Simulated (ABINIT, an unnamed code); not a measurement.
# Sr2TaGaO6 (I4/m): bands and cutoff in G0W0 with ABINIT

Aim: raise bands and screening cutoff together for Sr2TaGaO6 (I4/m) and follow gap and time.

Method: LDA and many-body steps on it, plane waves, in ABINIT 10.8.3.

## Step 1: Set-up

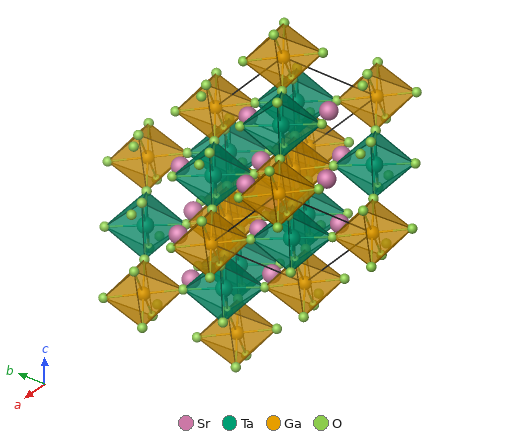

The cell as given, from a free direction (strontium pink, tantalum teal, gallium orange, oxygen green). 2×1×1 cells are drawn. This picture shows the conventional cell, with its axes. Some periodic images of atoms are drawn too.

As a file:

```cif
data_structure
_symmetry_space_group_name_H-M 'I4/m'
_symmetry_Int_Tables_number 87
_cell_length_a 5.5754
_cell_length_b 5.5754
_cell_length_c 7.8949
_cell_angle_alpha 90.000
_cell_angle_beta 90.000
_cell_angle_gamma 90.000
_cell_volume 245.41
loop_
_atom_site_label
_atom_site_type_symbol
_atom_site_symmetry_multiplicity
_atom_site_Wyckoff_symbol
_atom_site_fract_x
_atom_site_fract_y
_atom_site_fract_z
_atom_site_occupancy
Sr1 Sr 4 d 0.00000 0.50000 0.25000 1
Ta1 Ta 2 b 0.50000 0.50000 0.00000 1
Ga1 Ga 2 a 0.00000 0.00000 0.00000 1
O1 O 4 e 0.00000 0.00000 0.24990 1
O2 O 8 h 0.26710 0.23270 0.00000 1
```

The cell and positions come from the Crystallography Open Database and are kept as given unless a step says otherwise. Spin-orbit coupling is left out unless a step names it.

## Step 2: Empty states on the mesh, 2×2×2 mesh, 275 bands

This step: ABINIT 10.8.3; DFT, LDA, plane waves, norm-conserving pseudopotentials.

The sums over transitions need many empty states on a uniform mesh; this step solves for them.

The input, run.abi:

```
acell 3*1.0 Angstrom
rprim 
  -2.787695000000 2.787695000000 3.947450000000
  2.787695000000 -2.787695000000 3.947450000000
  2.787695000000 2.787695000000 -3.947450000000
ntypat 4
znucl 38 73 31 8
natom 10
typat 1 1 2 3 4 4 4 4 4 4
xred 
  0.750000000000 0.250000000000 0.500000000000
  0.250000000000 0.750000000000 0.500000000000
  0.500000000000 0.500000000000 0.000000000000
  0.000000000000 0.000000000000 0.000000000000
  0.249900000000 0.249900000000 0.000000000000
  0.750100000000 0.750100000000 0.000000000000
  0.232700000000 0.267100000000 0.499800000000
  0.267100000000 0.767300000000 0.034400000000
  0.767300000000 0.732900000000 0.500200000000
  0.732900000000 0.232700000000 0.965600000000
pp_dirpath "pseudos"
pseudos "Sr.upf, Ta.upf, Ga.upf, O.upf"
ecut 62
ngkpt 2 2 2
nshiftk 1
shiftk 0 0 0
kptopt 1
chksymbreak 0
iscf -2
irdden 1
istwfk *1
nband 275
nbdbuf 24
tolwfr 1e-09
nstep 60
prtvol 0
indata_prefix "in"
outdata_prefix "out"
tmpdata_prefix "tmp"
```

Run with:

```console
$ OMP_NUM_THREADS=4 mpirun -n 4 abinit run.abi > log
```

Numbers of over 12 decimals in the logs are rounded to 6 here.

Output:

```text
.Version 10.8.3 of ABINIT. v10.8.2 released Aug 2026.

 Symmetries : space group I4/m (# 87); Bravais tI (body-center tetrag.)
[... echo of the input left out ...]
== DATASET  1 ==================================================================
-   mpi_nproc: 4, omp_nthreads: 4 (-1 if OMP is not activated)

--- !DatasetInfo
iteration_state: {dtset: 1, }
dimensions: {natom: 10, nkpt: 4, mband: 275, nsppol: 1, nspinor: 1, nspden: 1, mpw: 19339, }
cutoff_energies: {ecut:  62.0, pawecutdg:  -1.0, }
[...]
2.91637    2.92102    2.92102    2.93710    2.94046    2.95740    2.95962    2.96388
   2.96388    2.96691    2.97313    3.02203    3.03291    3.03963    3.04140    3.04791
   3.06260    3.06350    3.06577
 prteigrs : prtvol=0 or 1, do not print more k-points.

== END DATASET(S) ==============================================================
================================================================================

 -outvars: echo values of variables after computation  --------
            nband         275
             nkpt           4
          spgroup          87
 [... the other variables as echoed above ...]

 Calculation completed.
```

Run time: 2.3 min. Hardware: 4 MPI ranks of Arm Neoverse V2, shared host; peak memory 0.89 GiB.

This step gave:

```yaml
gap: 3.980 eV
k_of_the_valence_top: 0, 0, 0
k_of_the_conduction_bottom: 0, 0, 0
least_direct_gap: 3.980 eV
k_points_computed: 4
lowest_point_of_the_top_converged_band_above_the_valence_top: 71.0517 eV
```

On this mesh the gap is 3.980 eV.

The density comes from a self-consistent run that is not shown.

## Step 3: Screening, 2×2×2 mesh, 76 bands, screening to 62.6 eV

The RPA dielectric matrix is built and inverted for each q.

This step: RPA screening on LDA, plane waves, norm-conserving pseudopotentials.

Edit run.abi of step 2 so:

```diff
@@ -28,10 +28,11 @@
 chksymbreak 0
-iscf -2
-irdden 1
 istwfk *1
-nband 275
-nbdbuf 24
-tolwfr 1e-09
-nstep 60
-prtvol 0
+occopt 1
+irdwfk 1
+optdriver 3
+nband 76
+ecuteps 2.3
+inclvkb 2
+awtr 1
+symchi 1
 indata_prefix "in"
```

Run with:

```console
$ OMP_NUM_THREADS=1 mpirun -n 16 abinit run.abi > log
```

Output:

```text
.Version 10.8.3 of ABINIT. v10.8.2 released Aug 2026.

 Symmetries : space group I4/m (# 87); Bravais tI (body-center tetrag.)
[... echo of the input left out ...]
== DATASET  1 ==================================================================
-   mpi_nproc: 16, omp_nthreads: 1 (-1 if OMP is not activated)

--- !DatasetInfo
iteration_state: {dtset: 1, }
dimensions: {natom: 10, nkpt: 4, mband: 76, nsppol: 1, nspinor: 1, nspden: 1, mpw: 19339, }
cutoff_energies: {ecut:  62.0, pawecutdg:  -1.0, }
electrons: {nelect:   1.04000000E+02, charge:   0.00000000E+00, occopt:   1.00000000E+00, tsmear:   1.00000000E-02, }

 SCREENING: Calculation of the susceptibility and dielectric matrices

 Based on a program developped by R.W. Godby, V. Olevano, G. Onida, and L. Reining.
 Incorporated in ABINIT by V. Olevano, G.-M. Rignanese, and M. Torrent.
.Using double precision arithmetic ; gwpc =  8

[... cell and pseudopotentials left out ...]
--------------------------------------------------------------------------------

 ==== K-mesh for the wavefunctions ====
 Number of points in the irreducible wedge :     4
[... list of points left out ...]
 Together with  8 symmetry operations and time-reversal symmetry
 yields     8 points in the full Brillouin Zone.

 ==== Q-mesh for the screening function ====
 Number of points in the irreducible wedge :     4
[... list of points left out ...]
 Together with  8 symmetry operations and time-reversal symmetry
 yields     8 points in the full Brillouin Zone.

 setmesh: FFT mesh size selected  =    72x   72x   72
          total number of points  =       373248

 vcoul_init : cutoff-mode = AUXILIARY_FUNCTION
 q-points for optical limit:   1
     1)      0.000010    0.000020    0.000030

- screening: taking advantage of time-reversal symmetry
- Maximum band index for partially occupied states nbvw = 52
- Remaining bands to be divided among processors   nbcw = 24
- Number of bands treated by each node ~1

 Number of electrons calculated from density =  104.0000; Expected =  104.0000
 average of density, n =  0.125594
 r_s =    1.2387
 omega_plasma =   34.1854 [eV]

 calculating chi0 at frequencies [eV] :
  1    0.000000E+00    0.000000E+00
  2    0.000000E+00    3.418538E+01

--------------------------------------------------------------------------------
  q-point number  1        q = ( 0.000000, 0.000000, 0.000000) [r.l.u.]
--------------------------------------------------------------------------------
[... chi0 elements left out ...]
 For q-point:  0.000010 0.000020 0.000030
  dielectric constant =   4.7977
  dielectric constant without local fields =   5.1535

  Average fulfillment of the sum rule on Im[epsilon] for q-point    1 :     16.52  [%]
[... wings left out ...]
  q-point number  2        q = ( 0.500000, 0.000000, 0.000000) [r.l.u.]
--------------------------------------------------------------------------------
[... chi0 elements left out ...]
  Average fulfillment of the sum rule on Im[epsilon] for q-point    2 :     22.85  [%]

 [... 2 further q-points ...]
```

Elapsed: 30 s, on 16 MPI ranks; peak memory 24 GiB; 7.9 min of CPU time.

This step gave:

```
ε∞ with local fields, on this mesh, along the program's q direction : 4.798
the same without local fields                                       : 5.154
plasma frequency                                                    : 34.19 eV
plane waves in the screening matrix                                 : 137
```

Local fields lower ε∞ by 7 %. On a Γ-centred mesh this coarse the value itself is usually too large, while a short band sum pulls it down.

## Step 4: 76 bands, 62.6 eV

The self-energy is evaluated for the states that the input lists, and the levels follow from it, in one-shot runs by the linearised quasiparticle equation.

This step: G0W0 on LDA, plane waves, norm-conserving pseudopotentials.

Edit run.abi of step 3 so:

```diff
@@ -31,8 +31,15 @@
 irdwfk 1
-optdriver 3
+optdriver 4
 nband 76
+gwcalctyp 0
+ecutsigx 62
+symsigma 1
+nkptgw 1
+kptgw 
+  0.0000000000 0.0000000000 0.0000000000
+bdgw 
+  51 54
 ecuteps 2.3
-inclvkb 2
-awtr 1
-symchi 1
+irdscr 1
+ppmodel 1
 indata_prefix "in"
```

Output:

```text
.Version 10.8.3 of ABINIT. v10.8.2 released Aug 2026.

 Symmetries : space group I4/m (# 87); Bravais tI (body-center tetrag.)
[... echo of the input left out ...]
== DATASET  1 ==================================================================
-   mpi_nproc: 16, omp_nthreads: 1 (-1 if OMP is not activated)

--- !DatasetInfo
iteration_state: {dtset: 1, }
dimensions: {natom: 10, nkpt: 4, mband: 76, nsppol: 1, nspinor: 1, nspden: 1, mpw: 19339, }
cutoff_energies: {ecut:  62.0, pawecutdg:  -1.0, }
electrons: {nelect:   1.04000000E+02, charge:   0.00000000E+00, occopt:   1.00000000E+00, tsmear:   1.00000000E-02, }

 SIGMA: Calculation of the GW corrections

 Based on a program developped by R.W. Godby, V. Olevano, G. Onida, and L. Reining.
 Incorporated in ABINIT by V. Olevano, G.-M. Rignanese, and M. Torrent.
.Using double precision arithmetic ; gwpc =  8

[... cell and pseudopotentials left out ...]
--------------------------------------------------------------------------------

 ==== K-mesh for the wavefunctions ====
 Number of points in the irreducible wedge :     4
[... list of points left out ...]
 Together with  8 symmetry operations and time-reversal symmetry
 yields     8 points in the full Brillouin Zone.

 ==== Q-mesh for screening function ====
 Number of points in the irreducible wedge :     4
[... list of points left out ...]
 Together with  8 symmetry operations and time-reversal symmetry
 yields     8 points in the full Brillouin Zone.

 vcoul_init : cutoff-mode = AUXILIARY_FUNCTION
 q-points for optical limit:   1
     1)      0.000010    0.000020    0.000030
 setmesh: FFT mesh size selected  =   120x  120x  120
          total number of points  =      1728000

 Number of electrons calculated from density =  104.0000; Expected =  104.0000
 average of density, n =  0.125594
 r_s =    1.2387
 omega_plasma =   34.1854 [eV]

 === KS Band Gaps ===
  >>>> For spin  1
   Minimum direct gap =   3.9803 [eV], located at k-point      :   0.0000  0.0000  0.0000
   Fundamental gap    =   3.9803 [eV], Top of valence bands at :   0.0000  0.0000  0.0000
                                       Bottom of conduction at :   0.0000  0.0000  0.0000
 SIGMA fundamental parameters:
 PLASMON POLE MODEL  1
 number of plane-waves for SigmaX                19339
 number of plane-waves for SigmaC and W            137
 number of plane-waves for wavefunctions         19339
 number of bands                                    76
 number of independent spin polarizations            1
 number of spinorial components                      1
 number of k-points in IBZ                           4
 number of q-points in IBZ                           4
 number of symmetry operations                       8
 number of k-points in BZ                            8
 number of q-points in BZ                            8
 number of frequencies for dSigma/dE                 9
 frequency step for dSigma/dE [eV]                0.25
 number of omega for Sigma on real axis              0
 max omega for Sigma on real axis  [eV]           0.00
 zcut for avoiding poles [eV]                     0.10

 EPSILON^-1 parameters (SCR file):
 dimension of the eps^-1 matrix on file            137
 dimension of the eps^-1 matrix used               137
 number of plane-waves for wavefunctions         19339
 number of bands                                    76
 number of q-points in IBZ                           4
 number of frequencies                               2
 number of real frequencies                          1
 number of imag frequencies                          1

 matrix elements of self-energy operator (all in [eV])

 Perturbative Calculation

--- !SelfEnergy_ee
iteration_state: {dtset: 1, }
kpoint     : [   0.000,    0.000,    0.000, ]
spin       : 1
KS_gap     :    3.980
QP_gap     :    5.993
Delta_QP_KS:    2.012
data: !SigmaeeData |
     Band     E0 <VxcDFT>   SigX SigC(E0)      Z dSigC/dE  Sig(E)    E-E0       E
       51   6.480 -19.904 -24.670   4.941   0.786  -0.273 -19.766   0.138   6.618
       52   6.480 -19.904 -24.670   4.941   0.786  -0.273 -19.766   0.138   6.618
       53  10.460 -17.219 -12.351  -2.308   0.840  -0.191 -15.069   2.150  12.610
       54  10.460 -17.219 -12.351  -2.308   0.840  -0.191 -15.069   2.150  12.610

== END DATASET(S) ==============================================================
================================================================================

 -outvars: echo values of variables after computation  --------
           etotal      0.0000000000E+00
            nband          76
             nkpt           4
          spgroup          87
 [... the other variables as echoed above ...]

 Calculation completed.
```

Run time: 9.1 s. Hardware: 16 MPI ranks; peak memory 11 GiB.

This step gave:

```yaml
g0w0_gap_on_the_points_computed: 5.992 eV
starting_gap_on_the_mesh: 3.980 eV
k_of_the_valence_top: 0, 0, 0
k_of_the_conduction_bottom: 0, 0, 0
z_at_the_valence_top: 0.786
z_at_the_conduction_bottom: 0.84
least_direct_g0w0_gap_on_the_computed_points: 5.992 eV
```

The gap on the mesh goes from 3.98 eV to 5.99 eV, a correction of +2.01 eV.

## Step 5: Screening, 2×2×2 mesh, 133 bands, screening to 114.3 eV

This step: RPA screening on LDA, plane waves, norm-conserving pseudopotentials.

Edit run.abi of step 4 so:

```diff
@@ -31,15 +31,8 @@
 irdwfk 1
-optdriver 4
-nband 76
-gwcalctyp 0
-ecutsigx 62
-symsigma 1
-nkptgw 1
-kptgw 
-  0.0000000000 0.0000000000 0.0000000000
-bdgw 
-  51 54
-ecuteps 2.3
-irdscr 1
-ppmodel 1
+optdriver 3
+nband 133
+ecuteps 4.2
+inclvkb 2
+awtr 1
+symchi 1
 indata_prefix "in"
```

Output:

```text
.Version 10.8.3 of ABINIT. v10.8.2 released Aug 2026.

 Symmetries : space group I4/m (# 87); Bravais tI (body-center tetrag.)
[... echo of the input left out ...]
== DATASET  1 ==================================================================
-   mpi_nproc: 16, omp_nthreads: 1 (-1 if OMP is not activated)

--- !DatasetInfo
iteration_state: {dtset: 1, }
dimensions: {natom: 10, nkpt: 4, mband: 133, nsppol: 1, nspinor: 1, nspden: 1, mpw: 19339, }
cutoff_energies: {ecut:  62.0, pawecutdg:  -1.0, }
electrons: {nelect:   1.04000000E+02, charge:   0.00000000E+00, occopt:   1.00000000E+00, tsmear:   1.00000000E-02, }

 SCREENING: Calculation of the susceptibility and dielectric matrices

 Based on a program developped by R.W. Godby, V. Olevano, G. Onida, and L. Reining.
 Incorporated in ABINIT by V. Olevano, G.-M. Rignanese, and M. Torrent.
.Using double precision arithmetic ; gwpc =  8

[... cell and pseudopotentials left out ...]
--------------------------------------------------------------------------------

 ==== K-mesh for the wavefunctions ====
 Number of points in the irreducible wedge :     4
[... list of points left out ...]
 Together with  8 symmetry operations and time-reversal symmetry
 yields     8 points in the full Brillouin Zone.

 ==== Q-mesh for the screening function ====
 Number of points in the irreducible wedge :     4
[... list of points left out ...]
 Together with  8 symmetry operations and time-reversal symmetry
 yields     8 points in the full Brillouin Zone.

 setmesh: FFT mesh size selected  =    72x   72x   72
          total number of points  =       373248

 vcoul_init : cutoff-mode = AUXILIARY_FUNCTION
 q-points for optical limit:   1
     1)      0.000010    0.000020    0.000030

- screening: taking advantage of time-reversal symmetry
- Maximum band index for partially occupied states nbvw = 52
- Remaining bands to be divided among processors   nbcw = 81
- Number of bands treated by each node ~5

 Number of electrons calculated from density =  104.0000; Expected =  104.0000
 average of density, n =  0.125594
 r_s =    1.2387
 omega_plasma =   34.1854 [eV]

 calculating chi0 at frequencies [eV] :
  1    0.000000E+00    0.000000E+00
  2    0.000000E+00    3.418538E+01

--------------------------------------------------------------------------------
  q-point number  1        q = ( 0.000000, 0.000000, 0.000000) [r.l.u.]
--------------------------------------------------------------------------------
[... chi0 elements left out ...]
 For q-point:  0.000010 0.000020 0.000030
  dielectric constant =   4.9879
  dielectric constant without local fields =   5.5096

  Average fulfillment of the sum rule on Im[epsilon] for q-point    1 :     35.55  [%]
[... wings left out ...]
  q-point number  2        q = ( 0.500000, 0.000000, 0.000000) [r.l.u.]
--------------------------------------------------------------------------------
[... chi0 elements left out ...]
  Average fulfillment of the sum rule on Im[epsilon] for q-point    2 :     41.41  [%]

 [... 2 further q-points ...]
```

Wall time 80 s (16 MPI ranks); peak memory 29 GiB; 21 min of CPU time.

Numbers from this step:

- ε∞ with local fields, on this mesh, along the program's q direction: 4.988
- the same without local fields: 5.510
- plasma frequency: 34.19 eV
- plane waves in the screening matrix: 331

[end of part 1 of 2]

[Paths, hosts, dates, memory and timing lines, banners, echoed tables and standing remarks are left out of the program output.]

[Logs are printed without paths, hosts, clocks, repeated set-up lines and the standing remarks that a program may print on its own settings, such as how far it seeks lower states.]

[Runs of the session that timed out or met a known fault of the program may be left out.]

[Hosts, paths, dates, database ids (printed as entryN), source tags and the programs' standing remarks are cut or masked in the printed files.]

[G0W0 gaps are taken among the corrected bands and points alone; a level outside them can change the order at an edge.]

[Where the unnamed code stands beside ABINIT at settings called matched, ABINIT's density can come from a denser mesh and the files from another edition; pairs whose starting gaps differed by over 0.03 eV were left out, so agreement reads better than it is.]
